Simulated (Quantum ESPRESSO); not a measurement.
# X-ray absorption near the O K edge of SrIrO₃, by direction of the field

SrIrO₃ in the orthorhombic space group Pnma; a = 5.689 Å, b = 7.944 Å and c = 5.642 Å. The absorbing O atom has two Ir at 2.06 Å as nearest neighbours. The O K edge was computed with LDA in Quantum ESPRESSO's XSpectra, from dipole transitions into the empty bands. One of the 20 atoms of the repeated cell carries a core hole, and the excited electron sits in the lowest empty state. The lines are broadened by a Lorentzian of 0.4 eV half width that widens to 1.75 eV at 25 eV.

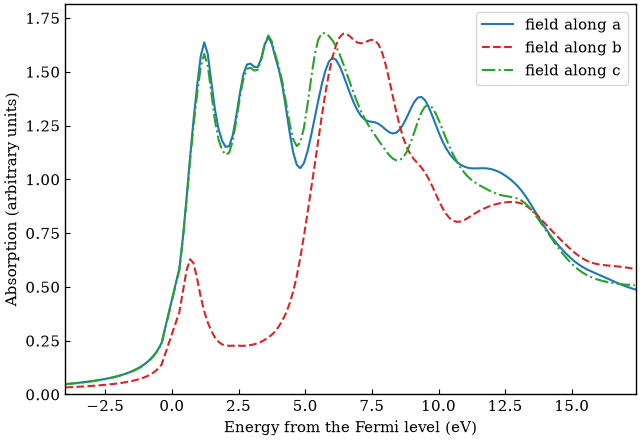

The highest maximum belongs to the field along c, at 5.7 eV; the curve for the field along b peaks at 6.5 eV with 100 % of that height and the curve for the field along a peaks at 3.6 eV with 99 % of that height. Over the first 5 eV the field along a meets 3.6 times the absorption of the field along b. At a K edge the field picks out the empty p states that point along it, so the difference shows how these are oriented. Only 5.6 Å part a hole from its images, so a larger cell could change the shape somewhat. At the upper end the intensity may be too low, as the partial waves used there are incomplete. This is one of two inequivalent O sites, and a measured spectrum would be the sum over all. The cell is a computed one, so distances may differ a little from measured ones.

Run times and hardware (LDA, SrIrO3, 20 atoms, cutoff 50 Ry), all on 4 MPI ranks of Arm Neoverse V1, shared host:

| program | run | k-mesh | core hole | wall time |
| --- | --- | --- | --- | --- |
| Quantum ESPRESSO's pw.x | SCF | 5×4×5 | – | 5.2 min |
| Quantum ESPRESSO's pw.x | SCF | 5×5×3 | XCH | 9.5 min |
| Quantum ESPRESSO's xspectra.x | absorption spectrum | 5×5×4 | XCH | 9.6 min |

Each time is that of one step. Some steps read the files of earlier runs, which need not all be listed here.

[This study's Quantum ESPRESSO runs used version 7.5.]
